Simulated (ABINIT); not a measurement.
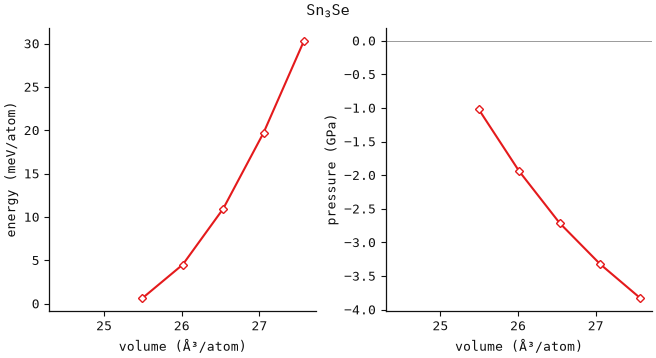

The figure shows the energy and pressure against volume for Sn₃Se, space group Fm-3m (No. 225).

Cell as given: a = 5.279 Å, b = 5.279 Å, c = 5.279 Å, α = 60.00°, β = 60.00°, γ = 60.00°; 4 atoms.

How it was computed, with ABINIT 10.8.3: plane-wave DFT, no spin polarisation; energies at scaled volumes of the given cell, shape and fractions fixed, counted from the fit's minimum, third-order Birch-Murnaghan fit. Level: r2SCAN.

```csv
setting,value
k mesh,4×4×4
occupations,Fermi–Dirac
smearing width,0.05 eV
potentials,JTH PAW PBE v2.0
wave cutoff,707.5 eV
program settings,ecut fine grid 1306.15 eV
```

The points at volume 24.45 Å³/atom and 24.97 Å³/atom are left out of the plot. What values does the calculation give there?

```json
{"volume (Å³/atom)": "24.45", "energy (meV/atom)": "3.45", "pressure (GPa)": "1.27"}
{"volume (Å³/atom)": "24.97", "energy (meV/atom)": "0.32", "pressure (GPa)": "0.05"}
```

Caveats: pressures at fixed basis lie under the slope of the energies.

Cost: the r2SCAN equation of state behind this (4 atoms in its input) needed 4.7 min (wall time) on 4 MPI ranks of Arm Neoverse V2. Command: `mpirun --bind-to none -np 4 abinit run.abi > log 2>&1`. The host was shared, so the time is rough.
